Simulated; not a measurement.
# Which phonons couple to the electrons of LuBi

LuBi, cubic, space group Fm3̄m (No. 225); a = 6.135 Å. Computed with PBEsol: phonons by linear response on 4 × 4 × 4 wavevectors and couplings interpolated to a 28 × 28 × 28 mesh, at the computed lattice constants.

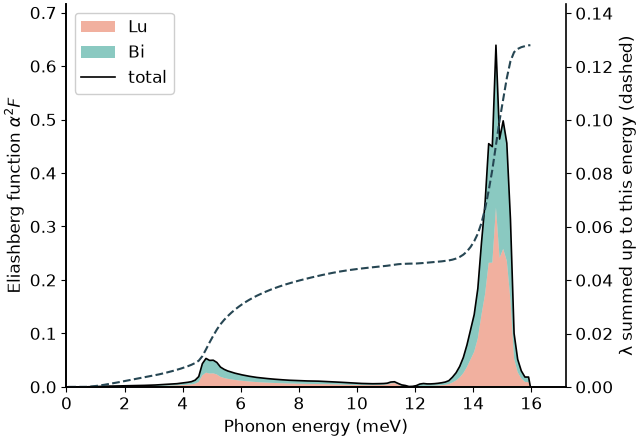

α²F counts the phonons at each energy, weighted by how strongly they scatter electrons at the Fermi level; λ is twice the integral of α²F(ω)/ω. The dashed line ends at λ = 0.13. Phonons under 14.3 meV supply half of it. Lu accounts for 51 % of λ. The logarithmic mean of the phonon energies, weighted by the coupling, is 10.0 meV. The density of states at the Fermi level is 0.16 per eV, spin and cell. Halving the mesh of the coupling within this run changes λ by 2 %, so it is settled no better than that.

Spin–orbit coupling is left out; with Bi in the crystal it can change these values noticeably.

The run says nothing on whether this crystal structure is the stable one.

The run (DFPT phonons and electron-phonon coupling, PBEsol, LuBi, 2 atoms, k-mesh 16×16×16, cutoff 420 eV, q-mesh 4×4×4, dense mesh 28×28×28) took 49 s on 1 × NVIDIA GB200 (shared by up to 2 runs) with 16 threads of Arm Neoverse V2, shared host.
